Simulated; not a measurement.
# MoS2F: the cost of one run

Program: an electronic-structure code. Level of theory: DFT PBE+D3(BJ), scalar-relativistic, plane waves, PAW. These are calculated values, not measurements.

The COD entry's cell or inner coordinates are ideal or old and differ from later refinements, so a difference from it is no clean test against experiment.

9 further runs of the same task are left out: 3 that didn't finish, 6 set aside as unsound or not needed.

**1. The structure to begin with**

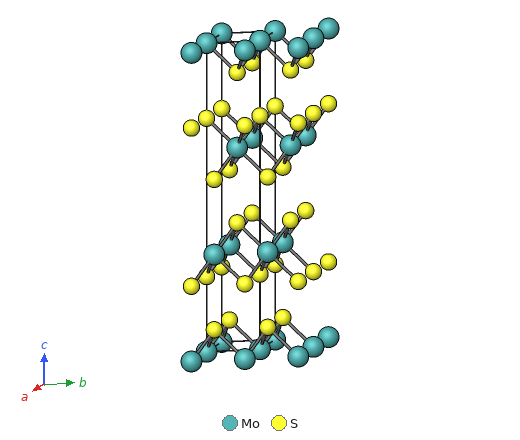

Start, viewed slightly off an axis; molybdenum teal, sulfur yellow. 2×2×1 cells are drawn. Atoms on the faces are drawn again on the opposite ones. The cell drawn here is the conventional one.

Coordinates:

```
Mo S
1.0
     1.56712    0.90477    5.95499
    -1.56712    0.90477    5.95499
     0.00000   -1.80955    5.95499
Mo S
1 2
Direct
  0.00000 0.00000 0.00000
  0.75637 0.75637 0.75637
  0.24363 0.24363 0.24363
```

This cell was relaxed beforehand with the same method: volume 16.89 Å³/atom, gap on the mesh none (metal).

**3. The grid**

Atoms count from 1 in the order of the input.

F is moved over the surface cell; relaxed at each place: the height of the adsorbate's atoms and the top layer of the substrate; the origin of the map has the adsorbate above S3.

- position of F4 along the first surface vector, from above S3: 6 values from 0.000 to 0.833, periodic
- position of F4 along the second surface vector, from above S3: 6 values from 0.000 to 0.833, periodic

Relaxed at each point: the height of the adsorbate's atoms and the top layer of the substrate. Points are written as (first, second).

The two vectors of the plane (Å): (3.135, 0.000, 0.000); (-1.567, 2.715, 0.000).

(The set-up runs are not shown.)

**4. Point (0/6, 0/6) of the map's two axes**

Input file input.yaml:

```yaml
crystal:
  lattice:
    - [3.134659268, 0.0, 0.0]
    - [-1.567329634, 2.7146945583, 0.0]
    - [0.0, 0.0, 18.71878829]
  atoms:
    - { symbol: S, position: [0.0, 0.0, 0.2136890454] }
    - { symbol: Mo, position: [0.6666666667, 0.3333333333, 0.29966652] }
    - { symbol: S, position: [0.3333333333, 0.6666666667, 0.3856439946] }
    - { symbol: F, position: [0.3333333333, 0.6666666667, 0.472188058], spin: 1.0 }
basis:
  ecutwfc: 420
kpoints:
  mp_grid: { grid: [9, 9, 1] }
hamiltonian:
  xc: pbe
  pseudopotentials: { kind: paw, paw: { folder: soft_1 } }
  dispersion: d3bj
scf:
  occupations: { method: gaussian, width: 0.1 }
output:
  forces: true
  eigenvalues: true
  populations: true
magnetization:
  spin_polarized: true
relax:
  adjacent_minimum: "off"
  f_tol: 0.025
  max_steps: 30
  constraints: [{ sites: [0, 1] }, { sites: [3], fix: xy }]
efield:
  axis: 3
  dipole_correction: true
  ramp_width: 0.04
```

Started as:

```
> dft run input.yaml --threads 1 --pin off --max-ram 3072MiB --backend cpu --events-out ev --progress --plain --runs-dir out
```

What time and memory should one allow on 1 thread of Arm Neoverse V2, shared host?

About 45 s, with a peak of 0.41 GiB.
